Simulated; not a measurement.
# Ta3Sb: elastic constants, part 2 of 4

This session takes Ta3Sb and sets out to find the equilibrium cell, tighten the relaxation for response calculations and get the elastic tensor.

DFT PBE, scalar-relativistic, plane waves, PAW.

### Step 3. Full relaxation

File input.yaml:

```yaml
crystal:
  lattice:
    - [5.265, 0.0, 0.0]
    - [0.0, 5.265, 0.0]
    - [0.0, 0.0, 5.265]
  atoms:
    - { symbol: Ta, position: [0.25, 0.0, 0.5] }
    - { symbol: Ta, position: [0.5, 0.75, 0.0] }
    - { symbol: Ta, position: [0.75, 0.0, 0.5] }
    - { symbol: Ta, position: [0.5, 0.25, 0.0] }
    - { symbol: Ta, position: [0.0, 0.5, 0.75] }
    - { symbol: Ta, position: [0.0, 0.5, 0.25] }
    - { symbol: Sb, position: [0.0, 0.0, 0.0] }
    - { symbol: Sb, position: [0.5, 0.5, 0.5] }
basis:
  ecutwfc: 420
kpoints:
  mp_grid: { grid: [8, 8, 8] }
hamiltonian:
  xc: pbe
scf:
  occupations: { method: gaussian, width: 0.1 }
output:
  forces: true
  stress: true
  eigenvalues: true
  write_density: true
  write_potential: true
  elf: true
  volumetric_format: npy
relax:
  adjacent_minimum: "off"
  f_tol: 0.005
  max_steps: 80
  cell: { stress_tol: 0.05 }
```

On the command line:

```
$ dft run input.yaml --threads 4 --pin off --max-ram 10240MiB --backend cpu --events-out ev --progress --plain --runs-dir out
```

The program printed:

```text
Warning: RAYON_NUM_THREADS=4 ignored (pool sized by the plan → 4); use --threads N
Engine: dft, x86_64-unknown-linux-gnu
Pseudopotentials: kind: paw
Pseudopotential: Ta, paw, valence charge 13, recommended cutoff 420 eV (normal), Ta.paw
Pseudopotential: Sb, paw, valence charge 15, recommended cutoff 420 eV (normal), Sb.paw
Functional definition: PBE
  parameter kappa = 0.804
  parameter beta = 0.06672455060314922
  exchange = pbe_x(kappa = kappa, mu = beta*pi^2/3)
  correlation = pbe_c(beta = beta)
Crystal: 8 atoms, lattice volume = 145.947 Å³
Basis set: ecut = 420 eV, 2897 PW (Γ), exchange–correlation on 72×72×72 points (8 copies of the dense FFT grid, shifted against one another)
Bands: 65, of which v1, the nominal top of the filled ones, is band 54 counted from 1 (53 counted from 0)
Symmetry: 48 space group operations
Space group: Pm-3n (ITA 223), of the structure as read, at distance tolerance 5.3e-5 Å
k-points: 35 of 512
Non-local potential: Ta, projectors of the file, l = 0: 3, l = 1: 2, l = 2: 2, l = 3: 1
Non-local potential: Sb, projectors of the file, l = 0: 2, l = 1: 2, l = 2: 2, l = 3: 2
PAW form: soft (Blöchl's): semilocal exchange-correlation on the pseudo side does not see the compensation charge
PAW one-centre angular grid: Ta, 590 points (default); XC on 64 Gauss nodes
PAW one-centre angular grid: Sb, 590 points (default); XC on 64 Gauss nodes
Initial density: superposition of atomic densities (neutral atoms: chi_scale 0, normalization atom), corrected by the library's trained network
Initial wavefunctions: pseudopotential atomic-orbital guess
Functional: x = pbe(κ = 0.804, μ = 0.2195149727645171), c = pbe(β = 0.06672455060314922)
SCF iter   1: F=—  HF=-72563.232726 eV  |F-HF|=—  |Δ(HF+E_count)|=         —  Δρ=4.02e-3  dr2=2.58e-2  ethr=1.77e-3  ⟨swp⟩=5.9  Hψ=8916  notcnv=0  defer=1
preconditioner: auto → Kerker (q_TF=auto, 2.595 Å⁻¹)  [metal: Δε(μ)=0.021 eV  Ē_g=5.814 eV  σ=0.100 eV  W_gap=0.12  n_scr=32 (ndim 8)  ℏωp=19.4 eV  f_vac=0.000  D(μ)=3.49/eV (n_scr^D=26)]
SCF iter   2: F=—  HF=-72563.227623 eV  |F-HF|=—  |Δ(HF+E_count)|=   5.10e-3  Δρ=2.55e-3  dr2=1.08e-2  ethr=2.39e-5  ⟨swp⟩=1.5  Hψ=2647  notcnv=0  defer=1
SCF iter   3: F=—  HF=-72563.224147 eV  |F-HF|=—  |Δ(HF+E_count)|=   3.48e-3  Δρ=2.92e-4  dr2=1.02e-4  ethr=1.00e-5  ⟨swp⟩=2.0  Hψ=2816  notcnv=0  defer=1
SCF iter   4: F=—  HF=-72563.224141 eV  |F-HF|=—  |Δ(HF+E_count)|=   5.86e-6  Δρ=1.10e-4  dr2=1.07e-5  ethr=9.49e-8  ⟨swp⟩=3.0  Hψ=4257  notcnv=0  defer=1
SCF iter   5: F=—  HF=-72563.224256 eV  |F-HF|=—  |Δ(HF+E_count)|=   1.15e-4  Δρ=1.30e-5  dr2=1.57e-7  ethr=9.86e-9  ⟨swp⟩=2.0  Hψ=2790  notcnv=0  defer=1
SCF iter   6: F=-72563.224256 eV  HF=-72563.224256 eV  |F-HF|=6.11e-10  |Δ(HF+E_count)|=   1.86e-8  Δρ=3.57e-6  dr2=8.83e-9  ethr=9.26e-11  ⟨swp⟩=14.6  Hψ=15570  notcnv=0
SCF 1 converged in 6 iterations: F = -72563.224256 eV  dr2 = 8.83e-9
relax step   1: F+E_penalty+E_count = -72563.22425630 eV  Δ(F+E_penalty+E_count) = +0.000e0 eV  max|allowed force component| = 1.113e-17 eV/Å  Δτ_max = 0.0000 Å  P = +3.610 GPa  Ω = 145.947 Å³  (6 SCF iters, dr2 threshold 1.00e-7 eV, accepted)
Crystal: 8 atoms, lattice volume = 158.268 Å³
Basis set: ecut = 420 eV, 3071 PW (Γ), exchange–correlation on 72×72×72 points (8 copies of the dense FFT grid, shifted against one another)
Initial density: handed on by an earlier stage of this run
Initial wavefunctions: those handed on with the density
iter 1 solved again at ethr=1.12e-4 eV; its pass at ethr=3.10e-3 eV (dr2=1.21e-1 eV) is discarded
SCF iter   1: F=—  HF=-72562.963508 eV  |F-HF|=—  |Δ(HF+E_count)|=         —  Δρ=5.44e-3  dr2=1.21e-1  ethr=1.12e-4  ⟨swp⟩=1.1  Hψ=12381  notcnv=0
preconditioner: auto → Kerker (q_TF=auto, 2.560 Å⁻¹)  [metal: Δε(μ)=0.023 eV  Ē_g=5.450 eV  σ=0.100 eV  W_gap=0.13  n_scr=32 (ndim 8)  ℏωp=18.7 eV  f_vac=0.000  D(μ)=3.84/eV (n_scr^D=26)]
SCF iter   2: F=—  HF=-72562.940481 eV  |F-HF|=—  |Δ(HF+E_count)|=   2.30e-2  Δρ=3.19e-3  dr2=4.29e-2  ethr=1.12e-4  ⟨swp⟩=2.0  Hψ=2414  notcnv=0
SCF iter   3: F=—  HF=-72562.927440 eV  |F-HF|=—  |Δ(HF+E_count)|=   1.30e-2  Δρ=4.70e-4  dr2=6.17e-4  ethr=3.97e-5  ⟨swp⟩=2.0  Hψ=2962  notcnv=0
SCF iter   4: F=—  HF=-72562.927110 eV  |F-HF|=—  |Δ(HF+E_count)|=   3.30e-4  Δρ=1.35e-4  dr2=3.57e-5  ethr=5.72e-7  ⟨swp⟩=2.9  Hψ=3922  notcnv=0
SCF iter   5: F=—  HF=-72562.927094 eV  |F-HF|=—  |Δ(HF+E_count)|=   1.55e-5  Δρ=2.74e-5  dr2=1.58e-6  ethr=3.30e-8  ⟨swp⟩=2.0  Hψ=2961  notcnv=0
SCF iter   6: F=-72562.927094 eV  HF=-72562.927094 eV  |F-HF|=4.26e-8  |Δ(HF+E_count)|=   4.38e-7  Δρ=5.73e-6  dr2=6.36e-8  ethr=7.41e-10  ⟨swp⟩=13.6  Hψ=16536  notcnv=0
SCF 2 converged in 6 iterations: F = -72562.927094 eV  dr2 = 6.36e-8
relax step   2: F+E_penalty+E_count = -72562.92709394 eV  Δ(F+E_penalty+E_count) = +2.972e-1 eV  max|allowed force component| = 2.559e-17 eV/Å  Δτ_max = 0.0000 Å  P = -10.194 GPa  Ω = 158.268 Å³  energy of the carried Pulay correction = -4.761e-3 eV  (6 SCF iters, dr2 threshold 8.00e-7 eV, rejected (line search))
Crystal: 8 atoms, lattice volume = 148.979 Å³
Basis set: ecut = 420 eV, 2945 PW (Γ), exchange–correlation on 72×72×72 points (8 copies of the dense FFT grid, shifted against one another)
iter 1 solved again at ethr=5.20e-5 eV; its pass at ethr=3.10e-3 eV (dr2=5.61e-2 eV) is discarded
SCF iter   1: F=—  HF=-72563.270045 eV  |F-HF|=—  |Δ(HF+E_count)|=         —  Δρ=3.88e-3  dr2=5.58e-2  ethr=5.20e-5  ⟨swp⟩=1.1  Hψ=12010  notcnv=0
preconditioner: auto → Kerker (q_TF=auto, 2.586 Å⁻¹)  [metal: Δε(μ)=0.022 eV  Ē_g=5.684 eV  σ=0.100 eV  W_gap=0.12  n_scr=32 (ndim 8)  ℏωp=19.2 eV  f_vac=0.000  D(μ)=3.56/eV (n_scr^D=26)]
SCF iter   2: F=—  HF=-72563.259366 eV  |F-HF|=—  |Δ(HF+E_count)|=   1.07e-2  Δρ=2.32e-3  dr2=2.05e-2  ethr=5.16e-5  ⟨swp⟩=1.9  Hψ=2445  notcnv=0
SCF iter   3: F=—  HF=-72563.252968 eV  |F-HF|=—  |Δ(HF+E_count)|=   6.40e-3  Δρ=3.18e-4  dr2=2.65e-4  ethr=1.90e-5  ⟨swp⟩=2.0  Hψ=2960  notcnv=0
SCF iter   4: F=—  HF=-72563.252901 eV  |F-HF|=—  |Δ(HF+E_count)|=   6.66e-5  Δρ=8.81e-5  dr2=1.36e-5  ethr=2.46e-7  ⟨swp⟩=2.7  Hψ=3887  notcnv=0
SCF iter   5: F=—  HF=-72563.252962 eV  |F-HF|=—  |Δ(HF+E_count)|=   6.09e-5  Δρ=1.72e-5  dr2=5.66e-7  ethr=1.26e-8  ⟨swp⟩=2.0  Hψ=2976  notcnv=0
SCF iter   6: F=—  HF=-72563.252961 eV  |F-HF|=—  |Δ(HF+E_count)|=   1.40e-6  Δρ=3.31e-6  dr2=2.08e-8  ethr=5.24e-10  ⟨swp⟩=2.1  Hψ=3129  notcnv=0
SCF iter   7: F=—  HF=-72563.252961 eV  |F-HF|=—  |Δ(HF+E_count)|=   6.53e-9  Δρ=6.39e-7  dr2=6.59e-10  ethr=1.93e-11  ⟨swp⟩=2.0  Hψ=3311  notcnv=0
SCF iter   8: F=-72563.252961 eV  HF=-72563.252961 eV  |F-HF|=1.46e-11  |Δ(HF+E_count)|=  2.18e-10  Δρ=7.88e-8  dr2=8.55e-12  ethr=1.00e-12  ⟨swp⟩=9.0  Hψ=12375  notcnv=0
SCF 3 converged in 8 iterations: F = -72563.252961 eV  dr2 = 8.55e-12
relax step   3: F+E_penalty+E_count = -72563.25296077 eV  Δ(F+E_penalty+E_count) = -2.870e-2 eV  max|allowed force component| = 3.766e-17 eV/Å  Δτ_max = 0.0000 Å  P = -0.376 GPa  Ω = 148.979 Å³  energy of the carried Pulay correction = -1.209e-3 eV  (8 SCF iters, accepted)
Crystal: 8 atoms, lattice volume = 148.681 Å³
iter 1 solved again at ethr=3.72e-8 eV; its pass at ethr=3.10e-3 eV (dr2=4.02e-5 eV) is discarded
SCF iter   1: F=—  HF=-72563.253381 eV  |F-HF|=—  |Δ(HF+E_count)|=         —  Δρ=1.33e-4  dr2=6.48e-5  ethr=3.72e-8  ⟨swp⟩=3.3  Hψ=11038  notcnv=0
preconditioner: auto → Kerker (q_TF=auto, 2.587 Å⁻¹)  [metal: Δε(μ)=0.019 eV  Ē_g=5.723 eV  σ=0.100 eV  W_gap=0.11  n_scr=32 (ndim 8)  ℏωp=19.3 eV  f_vac=0.000  D(μ)=3.55/eV (n_scr^D=26)]
SCF iter   2: F=—  HF=-72563.253440 eV  |F-HF|=—  |Δ(HF+E_count)|=   5.90e-5  Δρ=7.79e-5  dr2=2.31e-5  ethr=3.72e-8  ⟨swp⟩=2.0  Hψ=2808  notcnv=0
SCF iter   3: F=—  HF=-72563.253433 eV  |F-HF|=—  |Δ(HF+E_count)|=   7.42e-6  Δρ=1.17e-5  dr2=4.17e-7  ethr=2.14e-8  ⟨swp⟩=2.0  Hψ=2962  notcnv=0
SCF iter   4: F=-72563.253432 eV  HF=-72563.253433 eV  |F-HF|=1.10e-8  |Δ(HF+E_count)|=   1.29e-7  Δρ=3.21e-6  dr2=1.65e-8  ethr=3.28e-10  ⟨swp⟩=11.2  Hψ=15332  notcnv=0
SCF 4 converged in 4 iterations: F = -72563.253432 eV  dr2 = 1.65e-8
relax step   4: F+E_penalty+E_count = -72563.25343250 eV  Δ(F+E_penalty+E_count) = -4.717e-4 eV  max|allowed force component| = 1.980e-17 eV/Å  Δτ_max = 0.0000 Å  P = -0.003 GPa  Ω = 148.681 Å³  energy of the carried Pulay correction = -1.091e-3 eV  (4 SCF iters, dr2 threshold 3.54e-7 eV, accepted)
Initial wavefunctions: pseudopotential atomic-orbital guess (no wavefunctions were taken with the density)
iter 1 solved again at ethr=2.72e-8 eV; its pass at ethr=3.10e-3 eV (dr2=2.94e-5 eV) is discarded
SCF iter   1: F=—  HF=-72563.254450 eV  |F-HF|=—  |Δ(HF+E_count)|=         —  Δρ=1.00e-4  dr2=4.79e-7  ethr=2.72e-8  ⟨swp⟩=4.2  Hψ=15847  notcnv=0
preconditioner: auto → Kerker (q_TF=auto, 2.587 Å⁻¹)  [metal: Δε(μ)=0.019 eV  Ē_g=5.724 eV  σ=0.100 eV  W_gap=0.10  n_scr=32 (ndim 8)  ℏωp=19.3 eV  f_vac=0.000  D(μ)=3.55/eV (n_scr^D=26)]
SCF iter   2: F=—  HF=-72563.254543 eV  |F-HF|=—  |Δ(HF+E_count)|=   9.24e-5  Δρ=5.11e-5  dr2=1.34e-7  ethr=4.44e-10  ⟨swp⟩=2.1  Hψ=2874  notcnv=0
SCF iter   3: F=—  HF=-72563.254550 eV  |F-HF|=—  |Δ(HF+E_count)|=   6.87e-6  Δρ=1.17e-6  dr2=9.66e-10  ethr=1.24e-10  ⟨swp⟩=2.0  Hψ=4173  notcnv=0
SCF iter   4: F=—  HF=-72563.254550 eV  |F-HF|=—  |Δ(HF+E_count)|=   1.43e-9  Δρ=2.48e-7  dr2=1.27e-10  ethr=1.00e-12  ⟨swp⟩=9.6  Hψ=12047  notcnv=0
SCF iter   5: F=-72563.254550 eV  HF=-72563.254550 eV  |F-HF|=7.28e-11  |Δ(HF+E_count)|=  8.73e-11  Δρ=9.61e-8  dr2=9.24e-12  ethr=1.00e-12  ⟨swp⟩=6.0  Hψ=9315  notcnv=0
SCF 5 converged in 5 iterations: F = -72563.254550 eV  dr2 = 9.24e-12
relax step   5: F+E_penalty+E_count = -72563.25454952 eV  Δ(F+E_penalty+E_count) = -1.117e-3 eV  max|allowed force component| = 1.879e-17 eV/Å  Δτ_max = 0.0000 Å  P = +0.002 GPa  Ω = 148.681 Å³  stress off target by 1.63e-3 GPa  SCF on the basis re-selected at this cell (its energy is not comparable with the rows above)  (5 SCF iters)
basis re-selected at this cell: Δ(F+E_penalty+E_count) = -1.117e-3 eV, ΔP = +0.005 GPa vs the last step (what re-selecting the basis moved, of the pressure what is left beyond the Pulay correction that the steps carried, after the strain that the cell walked since its last selection, with what the two solves' SCF thresholds leave and, on support functions, any second-order correction that the steps lacked; it is no measure of the basis error at this ecutwfc). This SCF's stress stands 1.63e-3 GPa from its target on what of the cell is left free (relax.cell.stress_tol is 5.00e-2 GPa) and its largest allowed force component is 1.88e-17 eV/Å (relax.f_tol is 5.00e-3 eV/Å): within both
SCF converged after 5 iterations
Free energy (F): -72563.254550 eV
Harris-Foulkes:  -72563.254550 eV  (|F-HF|=7.28e-11)
Internal energy: -72563.236790 eV  (E = F + TS)
E sigma→0 (E₀):  -72563.245670 eV
Entropy (-TS):   -0.017760 eV (-2.220 meV/atom)
Fermi energy:    18.375286 eV
--- Per-component energies (eV) ---
  E_band       = -776.727621
  E_kinetic    = 2618.924569
  E_local      = -5743.799367  (includes V_loc(G=0)·N_el)
  E_nonlocal   = 820.440410
  E_hartree    = 2316.549959
  E_xc         = -1591.086697
  E_vxc        = -1422.011088  (∫ρ·V_xc dr)
  E_paw        = -59540.197997  (= ΣΔE_a)
  E_vpaw       = -1683.383034  (= ΣTr[D̂ρ^β])
  E_aug_tail   = 0.000881  (compensation charges beyond the density's cutoff)
  E_ewald      = -11444.068549
  E_smearing   = -0.017760  (= −TS)
  E_closure    = 0.000000  (closes the sum)
  Σ components = -72563.254550   (vs F -72563.254550, Δ=0.00e0)
--- Forces (eV/Å), atoms counted from 1 ---
  atom   1  Ta     0.00000000    -0.00000000    -0.00000000
  atom   2  Ta     0.00000000     0.00000000    -0.00000000
  atom   3  Ta     0.00000000     0.00000000     0.00000000
  atom   4  Ta    -0.00000000     0.00000000     0.00000000
  atom   5  Ta    -0.00000000     0.00000000    -0.00000000
  atom   6  Ta     0.00000000    -0.00000000     0.00000000
  atom   7  Sb     0.00000000    -0.00000000     0.00000000
  atom   8  Sb     0.00000000    -0.00000000    -0.00000000
  max |Σ_I F_I| component: 1.33e-17 eV/Å
--- Stress (GPa, compression-positive) ---
        0.001627       0.000000       0.000000
        0.000000       0.001627       0.000000
        0.000000       0.000000       0.001627
  P = ⅓ Tr σ = 0.0016 GPa (0.016 kbar)
--- Band table (eV; the first three rows and the last of 35) ---
  k-point 0: bands = ["-49.2067", "-49.1779", "-49.1779", "-49.0615", "-49.0615", "-49.0615", "-16.4694", "-16.4694", "-16.3455", "-15.9377", "-15.9377", "-15.9377", "-15.6456", "-15.6456", "-15.6456", "-15.6322", "-15.6322", "-15.6322", "-15.5529", "-15.5529", "-15.5529", "-14.8946", "-14.8946", "-14.8946", "-10.9043", "-10.9043", "-10.8947", "-10.8947", "-10.8804", "-10.8804", "-10.8804", "-10.8790", "-10.8790", "-10.8790", "6.4884", "7.9922", "13.4097", "13.4097", "13.4097", "13.9511", "13.9511", "13.9511", "14.4763", "14.4763", "15.2949", "15.8574", "15.8574", "15.8574", "16.7330", "17.3693", "17.3693", "17.3693", "18.1072", "18.1072", "18.4719", "21.0574", "21.0574", "21.0594", "21.0594", "21.0594", "22.3544", "22.3544", "22.5996", "22.5996", "22.5996"]
  k-point 1: bands = ["-49.2045", "-49.1786", "-49.1745", "-49.0663", "-49.0615", "-49.0615", "-16.4673", "-16.4417", "-16.3252", "-15.9362", "-15.9362", "-15.9245", "-15.6662", "-15.6662", "-15.6436", "-15.6421", "-15.6085", "-15.6085", "-15.5568", "-15.5568", "-15.5565", "-14.9587", "-14.8947", "-14.8947", "-10.9040", "-10.9034", "-10.8950", "-10.8946", "-10.8812", "-10.8812", "-10.8804", "-10.8794", "-10.8794", "-10.8791", "6.5723", "7.9718", "13.2544", "13.4377", "13.4377", "13.4972", "13.9899", "13.9899", "14.5376", "14.7772", "15.5821", "15.8857", "15.8857", "15.9225", "16.7704", "17.3583", "17.3583", "17.3640", "18.1181", "18.1187", "18.7192", "20.5280", "20.9512", "20.9512", "21.1500", "21.1534", "22.0498", "22.1752", "22.1768", "22.3851", "22.3851"]
  k-point 2: bands = ["-49.1995", "-49.1809", "-49.1639", "-49.0798", "-49.0615", "-49.0615", "-16.4613", "-16.4207", "-16.2059", "-15.9329", "-15.9329", "-15.8883", "-15.6844", "-15.6844", "-15.6760", "-15.6321", "-15.5848", "-15.5848", "-15.5666", "-15.5644", "-15.5644", "-15.1382", "-14.8952", "-14.8952", "-10.9030", "-10.9011", "-10.8956", "-10.8944", "-10.8841", "-10.8841", "-10.8803", "-10.8795", "-10.8795", "-10.8793", "6.8063", "7.8991", "12.8299", "12.8644", "13.4876", "13.4876", "14.1160", "14.1160", "14.8674", "15.3740", "15.9741", "15.9766", "15.9766", "16.0659", "16.8738", "17.2654", "17.2654", "17.3392", "18.0418", "18.0630", "19.4602", "19.7473", "20.7138", "20.7138", "21.0872", "21.1767", "21.7025", "21.7357", "21.8615", "21.8995", "21.8995"]
  k-point 34: bands = ["-49.1247", "-49.1247", "-49.1247", "-49.1247", "-49.1247", "-49.1247", "-15.8822", "-15.8822", "-15.7833", "-15.7833", "-15.7833", "-15.7833", "-15.7833", "-15.7833", "-15.6075", "-15.6075", "-15.6075", "-15.6075", "-15.6017", "-15.6017", "-15.6017", "-15.6017", "-15.6017", "-15.6017", "-10.8939", "-10.8939", "-10.8939", "-10.8939", "-10.8880", "-10.8880", "-10.8880", "-10.8880", "-10.8880", "-10.8880", "8.0858", "8.0858", "13.1284", "13.1284", "13.1284", "13.1284", "13.1284", "13.1284", "16.4708", "16.4708", "16.4708", "16.4708", "16.4708", "16.4708", "18.1526", "18.1526", "18.1526", "18.1526", "18.1732", "18.1732", "18.1732", "18.1732", "18.1732", "18.1732", "21.1314", "21.1314", "21.1314", "21.1314", "21.1314", "21.1314", "21.7902"]
--- Relaxed structure (4 steps of the walk, 3 accepted, 1 SCFs on fresh bases) ---
  F+E_penalty+E_count = -72563.25454952 eV   max|allowed force component| = 1.879e-17 eV/Å   (the final SCF, on the basis selected at the relaxed cell)
  cell:  # Å, volume = 148.6810 Å³
    - [5.297673564475791, -1.5246945393065619e-34, -2.808647835564719e-34]
    - [-1.5246945393065619e-34, 5.297673564475791, 0.0]
    - [-2.808647835564719e-34, 0.0, 5.297673564475791]
  atoms:
    - { symbol: Ta, position: [0.25, -2.1776600316182944e-35, 0.5] }
    - { symbol: Ta, position: [0.5, 0.7499999999999999, -2.452946742836514e-36] }
    - { symbol: Ta, position: [0.7499999999999999, 2.0899910005788091e-35, 0.5] }
    - { symbol: Ta, position: [0.5, 0.25, -2.452946742836514e-36] }
    - { symbol: Ta, position: [-1.3646004695585613e-35, 0.5, 0.7499999999999999] }
    - { symbol: Ta, position: [-2.976877115092849e-36, 0.5, 0.25] }
    - { symbol: Sb, position: [3.1197672166173016e-36, -8.19385425929306e-37, 7.858955583845112e-37] }
    - { symbol: Sb, position: [0.5, 0.5, 0.5] }
```

Run time: 29 s. Hardware: 4 threads of Intel Xeon Platinum 8488C (Sapphire Rapids), shared host; peak memory 0.76 GiB.

Relaxation path:

| step | energy from step 1 (eV/cell) | largest force component (eV/Å) | pressure (GPa) | volume (Å³) |
| --- | --- | --- | --- | --- |
| 1 | 0.0000 | 0.0000 | 3.61 | 145.95 |
| 2 | 0.2972 | 0.0000 | -10.19 | 158.27 |
| 3 | -0.0287 | 0.0000 | -0.38 | 148.98 |
| 4 | -0.0292 | 0.0000 | 0.00 | 148.68 |
| 5 | -0.0303 | 0.0000 | 0.00 | 148.68 |

Step 1 is the start. Step 5 repeats the geometry before it on a plane-wave basis chosen anew for that cell, so its energy need not be comparable with the rows above. Step 2 was tried and not accepted.

|  | before | after | change |
| --- | --- | --- | --- |
| a (Å) | 5.265 | 5.298 | +0.6 % |
| b (Å) | 5.265 | 5.298 | +0.6 % |
| c (Å) | 5.265 | 5.298 | +0.6 % |
| volume (Å³/atom) | 18.24 | 18.59 | +1.9 % |
| shortest distance (Å) | 2.632 | 2.649 | +0.6 % |
| space group (0.01 Å) | Pm-3n | Pm-3n | same |

Forces and stress were held to the start's 48 operations: a distortion of lower symmetry was not tested.

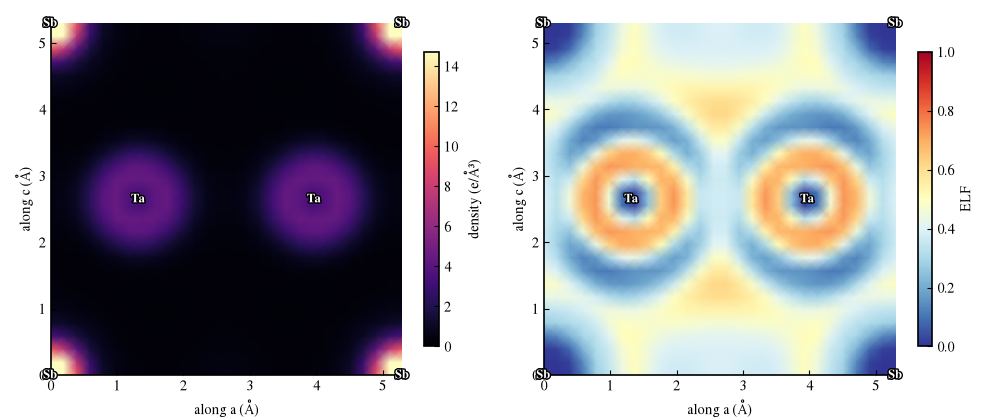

Density (left) and ELF (right) in a lattice plane of the grid's cell (edges 5.30 and 5.30 Å, at 0.000 of the third edge), which holds Ta and Sb. Only atoms in the plane are labelled; the density scale stops at 14.72 e/Å³. Both are smooth fields of the valence electrons: close to the nuclei they are not physical.

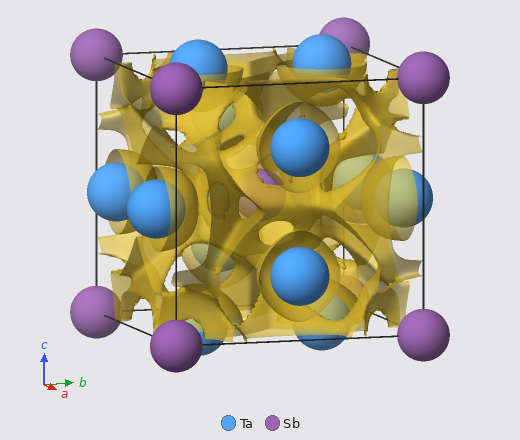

Surface of ELF = 0.45, drawn in one cell.

Outside the cores ELF peaks at 0.62 between the atoms, 1.8 Å from Ta; 0.51 beside Sb, off the lines to its neighbours, 1.5 Å from Sb.

(Continued in part 3 of 4.)
